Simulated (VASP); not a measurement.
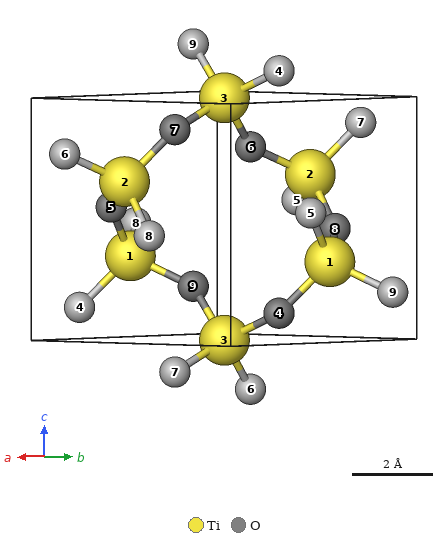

**Figure 1.** The input geometry (ball-and-stick view of the cell of the calculation, seen at an oblique angle; neighbours outside the cell are drawn fainter; atoms are numbered from 1 in the order of the input). An atom can appear more than once, as a periodic image.

# Dielectric calculation of TiO₂ (part 1 of 2)

The run: dielectric calculation of TiO₂ (9 atoms in the cell). Method and program: Kohn-Sham DFT of a periodic cell, LDA, VASP PAW LDA potentials, recommended, no spin polarisation (VASP 6.6.1).

The structure derives from a Materials Project entry. It belongs to a series of runs on one base structure; here: grid = ENCUT=600 k=3x3x3 EDIFF=1e-08 PREC=Accurate LREAL=False SIGMA=0.01.

## INCAR
```
PREC     = Accurate       # precision mode
ENCUT    = 600            # plane-wave cutoff, eV
EDIFF    = 1E-8           # SCF threshold, eV
ISMEAR   = 0              # smearing method
SIGMA    = 0.01           # smearing width, eV
LREAL    = False          # projectors in reciprocal space
LASPH    = True           # aspherical terms in the spheres
NELM     = 100            # most SCF steps
ALGO     = Normal         # electronic algorithm
ISIF     = 2              # what is computed and relaxed
LWAVE    = False          # write WAVECAR
LCHARG   = False          # write CHGCAR
GGA      = CA             # functional
LEPSILON = True           # dielectric tensor by DFPT
```

## KPOINTS
```
regular mesh
0
Gamma
  3 3 3
```

## POSCAR
```
TiO2
1.0
    5.5822227355      0.0000000000      0.0000000000
   -2.7911113678      4.8343466985      0.0000000000
    0.0000000000      0.0000000000      6.0824678800
Ti O
3 6
Direct
    0.4669367500      0.0000000000      0.3333333333
    0.0000000000      0.4669367500      0.6666666667
    0.5330632500      0.5330632500      0.0000000000
    0.5810657200      0.8514331800      0.1206639333
    0.7296325400      0.1485668200      0.5460027333
    0.2703674600      0.4189342800      0.7873306000
    0.8514331800      0.5810657200      0.8793360667
    0.1485668200      0.7296325400      0.4539972667
    0.4189342800      0.2703674600      0.2126694000
```

Run on 1 thread of Intel Xeon (Granite Rapids), 64 GiB of memory available, shared host.

Run as:
```bash
cat potpaw_LDA.64/Ti_sv/POTCAR potpaw_LDA.64/O/POTCAR > POTCAR
mpirun -np 1 vasp_std > vasp.out
```

## OSZICAR
```
N       E                     dE             d eps       ncg     rms          rms(c)
DAV:   1     0.109151145975E+04    0.10915E+04   -0.39425E+04   618   0.196E+03
DAV:   2     0.870394885290E+02   -0.10045E+04   -0.97890E+03   699   0.564E+02
DAV:   3    -0.948985114180E+02   -0.18194E+03   -0.18028E+03   834   0.222E+02
DAV:   4    -0.109246670094E+03   -0.14348E+02   -0.14335E+02   948   0.624E+01
DAV:   5    -0.110177850362E+03   -0.93118E+00   -0.93099E+00   900   0.121E+01    0.422E+01
DAV:   6    -0.878705186764E+02    0.22307E+02   -0.21269E+02   943   0.105E+02    0.186E+01
DAV:   7    -0.866114634794E+02    0.12591E+01   -0.45136E+01   873   0.404E+01    0.112E+01
DAV:   8    -0.864247753705E+02    0.18669E+00   -0.60449E+00   795   0.188E+01    0.385E+00
DAV:   9    -0.862679143098E+02    0.15686E+00   -0.14423E+00   868   0.875E+00    0.119E+00
DAV:  10    -0.862800325913E+02   -0.12118E-01   -0.11310E-01   758   0.260E+00    0.360E-01
[... 234 further cycles ...]
RMM:  14    -0.139573424180E+01   -0.22817E-04   -0.19302E-05  1652   0.545E-03    0.140E-03
RMM:  15    -0.139574309683E+01   -0.88550E-05    0.15430E-05  1702   0.344E-03    0.568E-04
RMM:  16    -0.139574205165E+01    0.10452E-05   -0.27061E-06  1717   0.224E-03    0.649E-04
RMM:  17    -0.139574608378E+01   -0.40321E-05   -0.92996E-06  1621   0.169E-03    0.310E-04
RMM:  18    -0.139574958346E+01   -0.34997E-05   -0.27718E-05  1642   0.144E-03    0.630E-05
RMM:  19    -0.139574893685E+01    0.64660E-06   -0.12856E-05  1694   0.124E-03    0.917E-05
RMM:  20    -0.139574760735E+01    0.13295E-05   -0.21466E-06  1715   0.114E-03    0.174E-05
RMM:  21    -0.139574622776E+01    0.13796E-05    0.66548E-06  1705   0.108E-03    0.261E-05
RMM:  22    -0.139574767090E+01   -0.14431E-05   -0.11233E-06  1672   0.106E-03    0.181E-05
RMM:  23    -0.139574670939E+01    0.96151E-06    0.10026E-05  1653   0.104E-03    0.763E-06
```

## Parts of OUTCAR
```
PREC = Accurate
   ENCUT = 600
   EDIFF = 1E-8
   ISMEAR = 0
   LREAL = False
   LASPH = True
   NELM = 100
   ISIF = 2
   GGA = CA
   LEPSILON = True

 Found      7 irreducible k-points:

 Following reciprocal coordinates:
            Coordinates               Weight
  0.000000  0.000000  0.000000      1.000000
  0.333333  0.000000  0.000000      6.000000
  0.333333  0.333333  0.000000      2.000000
  0.000000  0.000000  0.333333      2.000000
  0.333333  0.000000  0.333333      6.000000
  0.000000  0.333333  0.333333      6.000000
   k-points           NKPTS =      7   k-points in BZ     NKDIM =      7   number of bands    NBANDS=     43
   number of dos      NEDOS =    301   number of ions     NIONS =      9
   total plane-waves  NPLWV = 115200
   dimension x,y,z NGX =    48 NGY =   48 NGZ =   50
   dimension x,y,z NGXF=    96 NGYF=   96 NGZF=  100
   ions per type =               3   6
   NGX,Y,Z   is equivalent  to a cutoff of  14.30, 14.30, 13.67 a.u.
   NGXF,Y,Z  is equivalent  to a cutoff of  28.59, 28.59, 27.33 a.u.
 SYSTEM =  unknown system
   PREC   = accura    normal or accurate (medium, high low for compatibility)
   ISTART =      0    job   : 0-new  1-cont  2-samecut
   ICHARG =      2    charge: 1-file 2-atom 10-const
   ISPIN  =      1    spin polarized calculation?
   LNONCOLLINEAR =      F non collinear calculations
   LSORBIT =      F    spin-orbit coupling
   LASPH  =      T    aspherical Exc in radial PAW
   ENCUT  =  600.0 eV  44.10 Ry    6.64 a.u.  11.15 11.15 12.15*2*pi/ulx,y,z
   NELM   =    100;   NELMIN=  2; NELMDL= -5     # of ELM steps
   EDIFF  = 0.1E-07   stopping-criterion for ELM
   LREAL  =      F    real-space projection
   EDIFFG = 0.1E-06   stopping-criterion for IOM
   NSW    =      0    number of steps for IOM
   IBRION =     -1    ionic relax: 0-MD 1-quasi-New 2-CG
   NFREE  =      0    steps in history (QN), initial steepest desc. (CG)
   ISIF   =      2    stress and relaxation
   ISYM   =      2    0-nonsym 1-usesym 2-fastsym
   POTIM  = 0.5000    time-step for ionic-motion
   TEBEG  =    0.0;   TEEND  =   0.0 temperature during run
   PSTRESS=    0.0 pullay stress
   NELECT =      72.0000    total number of electrons
   NUPDOWN=      -1.0000    fix difference up-down
   EMIN   =  10.00;   EMAX   =-10.00  energy-range for DOS
   EFERMI =   0.00;   METHOD = LEGACY
   ISMEAR =     0;   SIGMA  =   0.01  broadening in eV -4-tet -1-fermi 0-gaus
   EFERMI_NEDOS =   21; number of points for ismear=-14 and -15
   IALGO  =     38    algorithm
   IMIX   =      4    mixing-type and parameters
     AMIX     =   0.40;   BMIX     =  1.00
     AMIX_MAG =   1.60;   BMIX_MAG =  1.00
  volume/ion in A,a.u.               =      18.24       123.08
  Fermi-wavevector in a.u.,A,eV,Ry     =   1.243877  2.350587 21.051339  1.547230
  Thomas-Fermi vector in A             =   2.378168
   LORBIT       =      0    0 simple, 1 ext, 2 COOP (PROOUT), +10 PAW based schemes
   GGA     = CA    functional components
   LHFCALC =     F    Hartree Fock is set to
   AEXX    =    0.0000 exact exchange contribution
   IVDW    =     0    specifies the selected vdW correction
   LEPSILON=     T    determine dielectric tensor
   LRPA    =     F    only Hartree local field effects (RPA)
 non-spin polarized calculation
 Gauss-broadening in eV      SIGMA  =   0.01
  energy-cutoff  :      600.00
  volume of cell :      164.14
 maximum number of plane-waves:      5496
 NGX is ok and might be reduce to    48
   NGX = 23   NGY = 23   NGZ = 25

--------------------------------------- Ionic step        1  -------------------------------------------

 number of electron      72.0000003 magnetization

 E-fermi :  -1.3571     XC(G=0):  -8.6346     alpha+bet : -7.8062

 val. band max:       -1.4046193405   @ k =   0.3333   0.0000   0.3333
 cond. band min:       2.1692122322   @ k =   0.0000   0.0000   0.0000
 fundamental gap:      3.5738315727
 Fermi energy:        -1.3571056248

 k-point     1 :       0.0000    0.0000    0.0000
  band No.  band energies     occupation
      1     -55.9455      2.00000
      2     -55.9324      2.00000
      3     -55.9324      2.00000
      4     -32.7895      2.00000
      5     -32.7576      2.00000
      6     -32.7576      2.00000
      7     -32.7336      2.00000
      8     -32.7336      2.00000
      9     -32.6316      2.00000
     10     -32.6254      2.00000
     11     -32.6167      2.00000
     12     -32.6167      2.00000
     13     -17.0608      2.00000
     14     -16.5018      2.00000
     15     -16.5018      2.00000
     16     -16.3625      2.00000
     17     -16.3625      2.00000
     18     -16.3264      2.00000
     19      -4.2179      2.00000
     20      -4.2179      2.00000
     21      -4.1474      2.00000
     22      -4.0596      2.00000
     23      -4.0596      2.00000
     24      -3.8562      2.00000
     25      -3.8089      2.00000
     26      -3.6758      2.00000
     27      -3.6758      2.00000
     28      -2.6464      2.00000
     29      -2.6464      2.00000
     30      -2.4770      2.00000
     31      -2.2532      2.00000
     32      -2.1980      2.00000
     33      -2.1980      2.00000
     34      -1.6720      2.00000
     35      -1.6595      2.00000
     36      -1.6595      2.00000
     37       2.1692      0.00000
     38       2.7490      0.00000
     39       2.7490      0.00000
     40       3.1686      0.00000
     41       3.1686      0.00000
     42       3.3416      0.00000
     43       3.8615      0.00000

 k-point     2 :       0.3333    0.0000    0.0000
  band No.  band energies     occupation
      1     -55.9427      2.00000
      2     -55.9351      2.00000
      3     -55.9324      2.00000
      4     -32.7846      2.00000
      5     -32.7703      2.00000
      6     -32.7665      2.00000
      7     -32.7285      2.00000
      8     -32.7097      2.00000
      9     -32.6402      2.00000
     10     -32.6289      2.00000
     11     -32.6267      2.00000
     12     -32.6076      2.00000
     13     -16.9325      2.00000
     14     -16.6184      2.00000
     15     -16.5118      2.00000
     16     -16.3591      2.00000
     17     -16.3546      2.00000
     18     -16.3351      2.00000
     19      -4.2481      2.00000
     20      -4.1815      2.00000
     21      -4.1248      2.00000
     22      -4.0821      2.00000
     23      -4.0239      2.00000
     24      -3.9350      2.00000
     25      -3.6691      2.00000
     26      -3.5794      2.00000
     27      -3.4873      2.00000
     28      -3.1174      2.00000
     29      -2.7118      2.00000
     30      -2.6546      2.00000
     31      -2.3721      2.00000
     32      -2.1733      2.00000
     33      -2.1029      2.00000
     34      -2.0365      2.00000
     35      -1.6225      2.00000
     36      -1.4482      2.00000
     37       2.3846      0.00000
     38       2.5007      0.00000
     39       2.7263      0.00000
     40       3.1721      0.00000
     41       3.5498      0.00000
     42       3.8950      0.00000
     43       4.1082      0.00000

 k-point     3 :       0.3333    0.3333    0.0000
  band No.  band energies     occupation
      1     -55.9389      2.00000
      2     -55.9389      2.00000
      3     -55.9324      2.00000
      4     -32.7814      2.00000
      5     -32.7739      2.00000
      6     -32.7739      2.00000
      7     -32.7239      2.00000
      8     -32.6774      2.00000
      9     -32.6774      2.00000
     10     -32.6265      2.00000
     11     -32.6265      2.00000
     12     -32.6025      2.00000
     13     -16.7650      2.00000
     14     -16.7650      2.00000
     15     -16.5399      2.00000
     16     -16.3487      2.00000
     17     -16.3487      2.00000
     18     -16.3422      2.00000
     19      -4.1790      2.00000
     20      -4.1729      2.00000
     21      -4.1729      2.00000
     22      -4.1074      2.00000
     23      -4.0169      2.00000
     24      -4.0169      2.00000
     25      -3.6812      2.00000
     26      -3.3448      2.00000
     27      -3.3448      2.00000
     28      -2.9649      2.00000
     29      -2.9649      2.00000
     30      -2.9035      2.00000
     31      -2.4119      2.00000
     32      -2.4119      2.00000
     33      -2.2752      2.00000
     34      -1.7003      2.00000
     35      -1.7003      2.00000
     36      -1.4133      2.00000
     37       2.2395      0.00000
     38       2.7612      0.00000
     39       2.7612      0.00000
     40       3.5407      0.00000
     41       3.5407      0.00000
     42       3.7149      0.00000
     43       4.1188      0.00000
```

The VASP run behind this (9 atoms in its input) needed 13 min of wall time on one MPI rank of Intel Xeon 6975P-C (Granite Rapids). The machine was shared with other jobs, which can slow a run.
